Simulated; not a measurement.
# The complex V_S-Al_Cd in CdS (F-43m) at charge +3

Aim: the structure, spin and electronic states of V_S-Al_Cd in CdS (F-43m) with charge +3. The model is a cell of 54 host atoms with 1 site emptied and Al put on another atom's site.

Method: plane-wave PAW DFT, r2SCAN; relaxation and single points of a defect supercell at fixed charge in a uniform background.

## Step 1: The starting structure

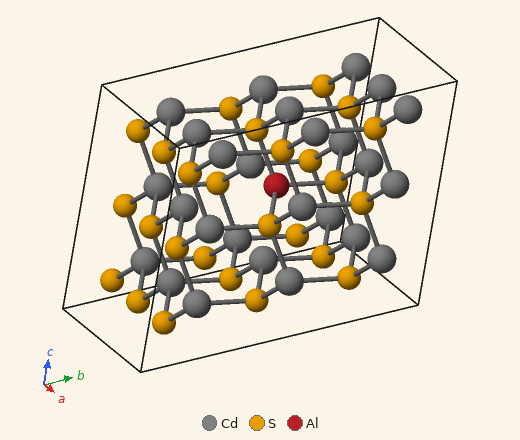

The cell as given, slightly off an axis (cadmium grey, sulfur orange, aluminium red).

The cell holds 53 atoms: 26 Cd, 26 S and 1 Al. Its edges and angles: a = 12.471 Å, b = 12.471 Å, c = 12.471 Å, α = 60.0°, β = 60.0°, γ = 60.0°. It derives from CdS (space group F-43m). Nearest the centre at fractional (0.292, 0.625, 0.625): Al34 at 1.27 Å, Cd28 at 3.20 Å, Cd16 at 3.20 Å, Cd32 at 3.20 Å, S15 at 3.20 Å, S11 at 3.20 Å, S27 at 3.20 Å, S21 at 4.35 Å. The cell carries charge +3.

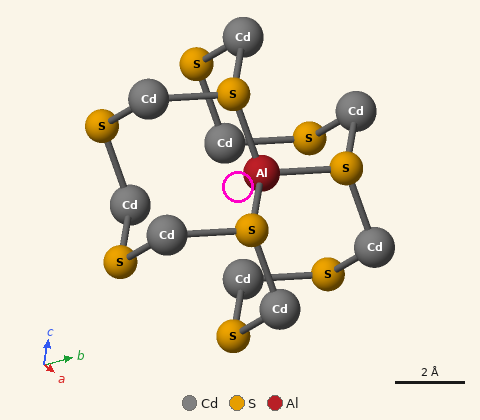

The atoms within 5 Å of the centre. A ring marks the centre wherever it is empty.

Screening for the image-charge correction: ε∞ = 6.49, ε0 = 10.34, computed on the host (DFPT, PBEsol, on the r2SCAN cell), and a cell off the functional's own equilibrium shifts the ionic part.

The cell's shortest repeat is 12.5 Å.

## Step 2: Geometry, r2SCAN

Random displacements of about 0.05 Å break the site symmetry at the start, so that the relaxation can reach a distorted minimum if there is one. Forces are taken at one point at (¼, ¼, ¼). The cell holds 3 electrons fewer than the neutral one, with a uniform background that keeps it neutral on the whole.

qp3.relax/input.yaml

```yaml
crystal:
  lattice:
    - [0.0, 8.81802968, 8.81802968]
    - [8.81802968, 0.0, 8.81802968]
    - [8.81802968, 8.81802968, 0.0]
  atoms:
    - { symbol: Cd, position: [0.0, 0.0, 0.0] }
    - { symbol: S, position: [0.25, 0.25, 0.25] }
    - { symbol: Cd, position: [0.0, 0.0, 0.33333333] }
    - { symbol: S, position: [0.25, 0.25, 0.58333333] }
    - { symbol: Cd, position: [0.0, 0.0, 0.66666667] }
    - { symbol: S, position: [0.25, 0.25, 0.91666667] }
    - { symbol: Cd, position: [0.0, 0.33333333, 0.0] }
    - { symbol: S, position: [0.25, 0.58333333, 0.25] }
    - { symbol: Cd, position: [0.0, 0.33333333, 0.33333333] }
    - { symbol: Cd, position: [0.0, 0.33333333, 0.66666667] }
    - { symbol: S, position: [0.25, 0.58333333, 0.91666667] }
    - { symbol: Cd, position: [0.0, 0.66666667, 0.0] }
    - { symbol: S, position: [0.25, 0.91666667, 0.25] }
    - { symbol: Cd, position: [0.0, 0.66666667, 0.33333333] }
    - { symbol: S, position: [0.25, 0.91666667, 0.58333333] }
    - { symbol: Cd, position: [0.0, 0.66666667, 0.66666667] }
    - { symbol: S, position: [0.25, 0.91666667, 0.91666667] }
    - { symbol: Cd, position: [0.33333333, 0.0, 0.0] }
    - { symbol: S, position: [0.58333333, 0.25, 0.25] }
    - { symbol: Cd, position: [0.33333333, 0.0, 0.33333333] }
    - { symbol: S, position: [0.58333333, 0.25, 0.58333333] }
    - { symbol: Cd, position: [0.33333333, 0.0, 0.66666667] }
    - { symbol: S, position: [0.58333333, 0.25, 0.91666667] }
    - { symbol: Cd, position: [0.33333333, 0.33333333, 0.0] }
    - { symbol: S, position: [0.58333333, 0.58333333, 0.25] }
    - { symbol: Cd, position: [0.33333333, 0.33333333, 0.33333333] }
    - { symbol: S, position: [0.58333333, 0.58333333, 0.58333333] }
    - { symbol: Cd, position: [0.33333333, 0.33333333, 0.66666667] }
    - { symbol: S, position: [0.58333333, 0.58333333, 0.91666667] }
    - { symbol: Cd, position: [0.33333333, 0.66666667, 0.0] }
    - { symbol: S, position: [0.58333333, 0.91666667, 0.25] }
    - { symbol: Cd, position: [0.33333333, 0.66666667, 0.33333333] }
    - { symbol: S, position: [0.58333333, 0.91666667, 0.58333333] }
    - { symbol: Al, position: [0.33333333, 0.66666667, 0.66666667] }
    - { symbol: S, position: [0.58333333, 0.91666667, 0.91666667] }
    - { symbol: Cd, position: [0.66666667, 0.0, 0.0] }
    - { symbol: S, position: [0.91666667, 0.25, 0.25] }
    - { symbol: Cd, position: [0.66666667, 0.0, 0.33333333] }
    - { symbol: S, position: [0.91666667, 0.25, 0.58333333] }
    - { symbol: Cd, position: [0.66666667, 0.0, 0.66666667] }
    - { symbol: S, position: [0.91666667, 0.25, 0.91666667] }
    - { symbol: Cd, position: [0.66666667, 0.33333333, 0.0] }
    - { symbol: S, position: [0.91666667, 0.58333333, 0.25] }
    - { symbol: Cd, position: [0.66666667, 0.33333333, 0.33333333] }
    - { symbol: S, position: [0.91666667, 0.58333333, 0.58333333] }
    - { symbol: Cd, position: [0.66666667, 0.33333333, 0.66666667] }
    - { symbol: S, position: [0.91666667, 0.58333333, 0.91666667] }
    - { symbol: Cd, position: [0.66666667, 0.66666667, 0.0] }
    - { symbol: S, position: [0.91666667, 0.91666667, 0.25] }
    - { symbol: Cd, position: [0.66666667, 0.66666667, 0.33333333] }
    - { symbol: S, position: [0.91666667, 0.91666667, 0.58333333] }
    - { symbol: Cd, position: [0.66666667, 0.66666667, 0.66666667] }
    - { symbol: S, position: [0.91666667, 0.91666667, 0.91666667] }
  host:
    repeats: [3, 3, 3]
    atoms:
      - { symbol: Cd, position: [0.0, 0.0, 0.0] }
      - { symbol: S, position: [0.75, 0.75, 0.75] }
total_charge: 3
basis:
  ecutwfc: 500
  xc_grid: 2
hamiltonian:
  xc: r2scan
  pseudopotentials: { kind: paw, paw: { folder: soft_1 } }
kpoints:
  mp_grid: { grid: [1, 1, 1], shift: [0.25, 0.25, 0.25] }
scf:
  occupations: { method: fixed }
  max_iter: 100
output:
  forces: true
  charged_corrections:
    epsilon: 6.49
    static_epsilon: 10.34
    defect_position: [0.291667, 0.625, 0.625]
relax:
  f_tol: 0.02
  max_steps: 80
  random_displacement: { amplitude: 0.05, seed: 8426 }
checkpoint:
  write: "../qp3.relax.run"
  compress: false
  write_wavefunctions: true
  write_every: 100000
```

The run is started by

```console
dft run input.yaml --threads 32 --pin off --max-ram 56524MiB --backend cuda --events-out ev --progress --plain --runs-dir out --max-vram 78GiB
```

Log:

```text
Engine: dft, aarch64-unknown-linux-gnu
[...]
Pseudopotential: Cd, paw, valence charge 20, recommended cutoff 500 eV (meta_gga), soft_1/Cd.paw
Pseudopotential: S, paw, valence charge 6, recommended cutoff 500 eV (meta_gga), soft_1/S.paw
Pseudopotential: Al, paw, valence charge 3, recommended cutoff 500 eV (meta_gga), soft_1/Al.paw
Functional definition: r2SCAN
[...]
Crystal: 53 atoms, lattice volume = 1371.338 Å³
Basis set: ecut = 500 eV, 34717 PW (Γ), exchange–correlation on 192×192×192 points (8 copies of the dense FFT grid, shifted against one another)
Bands: 406, of which v1, the nominal top of the filled ones, is band 338 counted from 1 (337 counted from 0)
[...]
k-points: 1
[...]
SCF iter   2: F=—  HF=-239123.166632 eV  |F-HF|=—  |Δ(HF+E_count)|=    6.50e0  Δρ=1.70e-2  dr2=4.83e0  dr2_τ=4.23e-1  ethr=3.10e-3  ⟨swp⟩=3.0  Hψ=663  notcnv=0  defer=66
[...]
SCF 1 converged in 19 iterations: F = -239123.619340 eV  dr2 = 6.06e-6
[...]
relax step   1: F+E_penalty+E_count = -239123.61934004 eV  Δ(F+E_penalty+E_count) = +0.000e0 eV  max|allowed force component| = 1.567e0 eV/Å  Δτ_max = 0.0000 Å  (19 SCF iters, dr2 threshold 1.00e-5 eV [...]
[...]
SCF iter   2: F=—  HF=-239125.763253 eV  |F-HF|=—  |Δ(HF+E_count)|=    2.52e0  Δρ=2.63e-3  dr2=1.22e-1  dr2_τ=1.02e-2  ethr=1.53e-4  ⟨swp⟩=3.0  Hψ=689  notcnv=0  defer=66
[...]
SCF iter   7: F=-239125.788531 eV  HF=-239125.788530 eV  |F-HF|=1.20e-6  |Δ(HF+E_count)|=   5.15e-5  Δρ=1.75e-5  dr2=4.68e-6  dr2_τ=3.14e-7  ethr=1.20e-8  ⟨swp⟩=5.0  Hψ=1320  notcnv=0
SCF 2 converged in 7 iterations: F = -239125.788531 eV  dr2 = 4.68e-6
[...]
SCF 8 converged in 2 iterations: F = -239127.269711 eV  dr2 = 2.51e-8
[...]
--- Relaxed structure (7 steps of the walk, 7 accepted, 0 SCFs on fresh bases) ---
[...]
```

The job ended after 8.9 s (1 × NVIDIA GB200 with 32 threads of Arm Neoverse V2, shared host; peak memory 2.2 GiB; 26 s of CPU time).

Step by step:

| step | energy less that of the first step (eV) | largest force component (eV/Å) |
| --- | --- | --- |
| 1 | 0.0000 | 1.5667 |
| 2 | -2.1692 | 1.3260 |
| 3 | -3.0473 | 0.6542 |
| 4 | -3.5174 | 0.2297 |
| 5 | -3.6403 | 0.0648 |
| 6 | -3.6479 | 0.0290 |
| 7 | -3.6504 | 0.0105 |

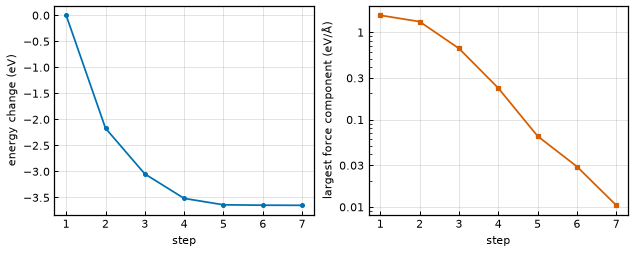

Energy and largest force along the relaxation.

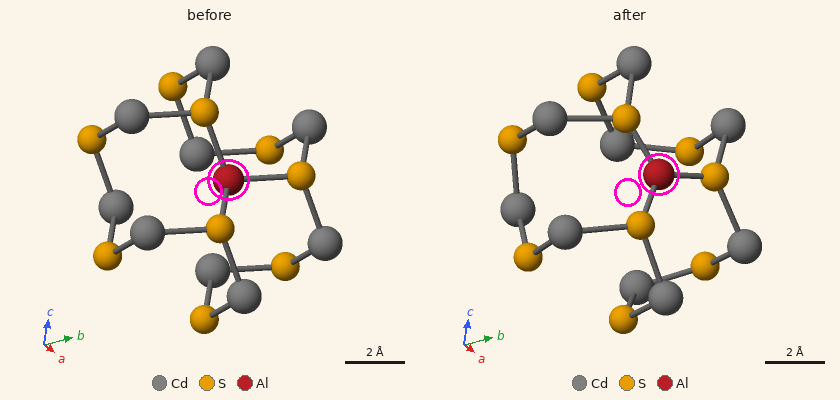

Before and after: the atoms that start within 5 Å of the centre. Al34, which moves most, is ringed if it is among them. A ring with no atom in it marks the empty centre.

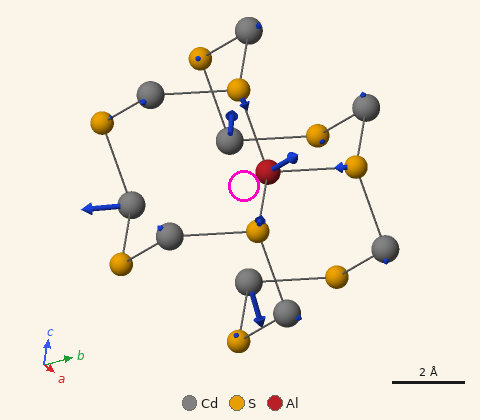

Displacements in the relaxation from the typed sites near the centre, exaggerated, the mean shift taken out; the longest in the cell stands for 0.70 Å. A ring marks the centre wherever it is empty.

The atoms that moved most (Å, from the sites as typed, ahead of the random displacement, the mean shift of all atoms taken out):

| atom | dx | dy | dz | length |
| --- | --- | --- | --- | --- |
| Al34 | 0.406 | 0.406 | 0.405 | 0.702 |
| Cd28 | -0.374 | 0.303 | -0.370 | 0.607 |
| Cd16 | 0.304 | -0.368 | -0.374 | 0.606 |
| Cd32 | -0.369 | -0.372 | 0.303 | 0.605 |
| S15 | -0.114 | 0.133 | -0.113 | 0.209 |
| S27 | 0.135 | -0.111 | -0.113 | 0.208 |
| S11 | -0.111 | -0.112 | 0.135 | 0.207 |
| S4 | -0.058 | -0.066 | -0.057 | 0.105 |

The largest force component ends at 0.0105 eV/Å, within the tolerance of 0.02 eV/Å. The energy fell by 3.65 eV, counted from the randomly displaced start.

Neighbours of the ideal centre at the end:

| atom | distance (Å) |
| --- | --- |
| Al34 | 1.969 |
| S15 | 3.010 |
| S27 | 3.016 |
| S11 | 3.018 |
| Cd32 | 3.788 |
| Cd16 | 3.790 |
| Cd28 | 3.795 |
| S25 | 4.323 |
| S51 | 4.323 |
| S13 | 4.328 |
| S6 | 4.330 |
| S47 | 4.331 |
| S21 | 4.334 |
| Cd5 | 4.372 |
| Cd20 | 4.374 |
| Cd50 | 4.375 |

## Step 3: Levels and charges at this geometry

Defect states can disperse in a cell of this size, so the energy is taken again at a 2×2×2 shifted mesh, on the relaxed structure. This run also reports how far each state near the gap is spread.

The sampling is now a 2×2×2 shifted mesh.

qp3.point/input.yaml

```yaml
crystal:
  checkpoint: "../qp3.relax.run"
  host: checkpoint
total_charge: 3
basis:
  ecutwfc: 500
  xc_grid: 2
hamiltonian:
  xc: r2scan
  pseudopotentials: { kind: paw, paw: { folder: soft_1 } }
kpoints:
  mp_grid: { grid: [2, 2, 2], shift: [0.5, 0.5, 0.5] }
scf:
  occupations: { method: fermi_dirac, width: 0.01 }
  max_iter: 100
output:
  forces: true
  eigenvalues: true
  charged_corrections:
    epsilon: 6.49
    static_epsilon: 10.34
    defect_position: [0.291667, 0.625, 0.625]
  eigenstates: { localisation: true }
  populations: true
checkpoint:
  read: "../qp3.relax.run"
  write: "../qp3.point.run"
  compress: false
  write_wavefunctions: false
  write_every: 100000
```

Log:

```text
crystal.checkpoint: the structure is that of <dir>, a `relax` run, at its step 7: its result, under r2scan at a charge of 3 e; 53 atoms read, 0 with a starting moment; crystal.structure_sha256 for thi [...]
[...]
Crystal: 53 atoms, lattice volume = 1371.338 Å³
Basis set: ecut = 500 eV, 34717 PW (Γ), exchange–correlation on 192×192×192 points (8 copies of the dense FFT grid, shifted against one another)
[...]
SCF iter   2: F=—  HF=-239128.824828 eV  |F-HF|=—  |Δ(HF+E_count)|=   1.76e-2  Δρ=7.25e-4  dr2=8.69e-3  dr2_τ=1.92e-4  ethr=5.75e-6  ⟨swp⟩=2.0  Hψ=2063  notcnv=0  defer=190
[...]
SCF iter   4: F=—  HF=-239128.824291 eV  |F-HF|=—  |Δ(HF+E_count)|=   8.16e-3  Δρ=3.69e-5  dr2=3.12e-5  dr2_τ=2.12e-6  ethr=5.59e-8  ⟨swp⟩=2.0  Hψ=1768  notcnv=0  defer=190
SCF iter   5: F=—  HF=-239128.842253 eV  |F-HF|=—  |Δ(HF+E_count)|=   1.80e-2  Δρ=1.80e-5  dr2=3.98e-6  dr2_τ=1.08e-7  ethr=4.61e-9  ⟨swp⟩=2.0  Hψ=2618  notcnv=0  defer=190
[...]
SCF 1 converged in 7 iterations: F = -239128.842255 eV  dr2 = 8.51e-8
[...]
SCF converged after 7 iterations
[...]
--- Löwdin populations: 53 sites ---
[...]
spilling = 0.006819 (of n_electrons = 676.000000)
[...]
```

The job ended after 4.3 s (1 × NVIDIA GB200 with 32 threads; peak memory 2.8 GiB).

In the SCF lines HF is the Harris–Foulkes energy and dr2 the Hartree energy of the density residual, in eV; the loop may stop once dr2 is under the threshold and the program's other checks hold. Hψ counts applications of the Hamiltonian.

Under r2SCAN at a 2×2×2 shifted mesh the largest force component on this structure is 0.08 eV/Å.

States next to the filling edge at the first k-point, on the run's own zero (eigenstates.tsv). The participation number counts the atoms that a state is spread over, of 53; bands count from 0.

| spin | band | energy (eV) | occupation | participation | largest share on | share |
| --- | --- | --- | --- | --- | --- | --- |
| both | 332 | 5.498 | 2.00 | 29.1 | S41 | 0.06 |
| both | 333 | 5.574 | 2.00 | 26.0 | S37 | 0.09 |
| both | 334 | 5.597 | 2.00 | 30.2 | S37 | 0.08 |
| both | 335 | 5.597 | 2.00 | 30.3 | S37 | 0.08 |
| both | 336 | 5.957 | 2.00 | 27.5 | S41 | 0.07 |
| both | 337 | 5.958 | 2.00 | 27.5 | S49 | 0.08 |
| both | 338 | 7.875 | 0.00 | 47.6 | Al34 | 0.05 |
| both | 339 | 8.853 | 0.00 | 15.3 | Al34 | 0.18 |
| both | 340 | 9.070 | 0.00 | 31.2 | Al34 | 0.12 |
| both | 341 | 9.410 | 0.00 | 29.7 | Al34 | 0.13 |
| both | 342 | 9.423 | 0.00 | 36.2 | Cd16 | 0.06 |

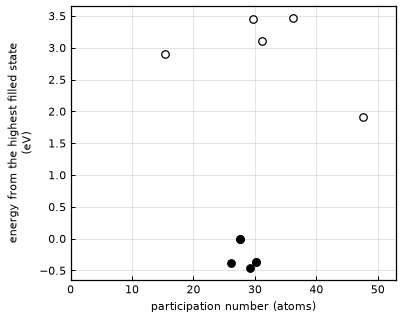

States next to the filling edge at the first k-point: energy against spread. Filled marks are occupied, open marks empty.

Under r2SCAN at the first k-point of a 2×2×2 shifted mesh, the highest filled state is spread over 28 of 53 atoms, and the lowest empty one, 1.92 eV above it, is spread over 48 of 53 atoms.

From the caveats of place-levels on the r2SCAN run of this state at a 2×2×2 shifted mesh, each cut to its opening words:

- charge +3: it parts from the run at its places by a charge that spreads by about 2.4 Å along one vector (1.8 Å or more is wide), by its potential at epsilon 6.49, taken [...]

## Step 4: Outcome

| Quantity | Value |
| --- | --- |
| charge | +3 |
| total moment | none, the run has no spin polarisation |
| energy gained in the first finished relaxation of this state as set up | 3.65 eV, from the randomly displaced start |
| largest displacement from the ideal sites | 0.70 Å |
| atoms nearest to the centre | Al 1.97, S 3.01, S 3.02, S 3.02, Cd 3.79, Cd 3.79, Cd 3.80 Å |
| highest filled state at the first k-point | spread over 28 of 53 atoms |
| lowest empty state at the first k-point | 1.92 eV above it, spread over 48 of 53 atoms |

In words: At charge +3 the cell relaxes by 3.65 eV from its start (a figure that depends in part on that start) in its first finished relaxation; after the last one (r2SCAN) atoms stand up to 0.70 Å from the ideal sites; at the first k-point the highest filled state is spread over 28 of 53 atoms and the lowest empty one lies 1.92 eV above it. place-levels (r2SCAN) holds charge +3 at 0 μB (lowest) and 2 μB (1.53 eV over the lowest), and puts (+3/+2) at 0.95 eV (no change of the lowest state) above the valence top, with a gap of 1.54 eV. The energy fell by 3.650 eV from the randomly displaced start; against the sites as typed, Al34 ends farthest off, by 0.70 Å, once the mean shift is taken out. Against a neutral run at the same places, place-levels reads the difference in charge as wide (2.41 Å where it is widest against the cell, wide from 1.76 Å); the carrier so read can be that of either run. Limits: r2SCAN makes the gap too small and tends to spread out bound carriers; spin–orbit coupling, which can matter with heavy atoms, is left out.

[Logs are printed without paths, hosts, clocks, repeated set-up lines and the standing remarks that a program may print on its own settings, such as how far it seeks lower states.]

[Hosts, paths, dates, database ids (printed as entryN), source tags and the programs' standing remarks are cut or masked in the printed files.]

[A defect's name tells the site on which it was built; relaxed atoms can leave that site.]

[For some hosts the program warned that the k-mesh of the response run may be too coarse for force constants and the static dielectric constant; such warnings are not shown here.]
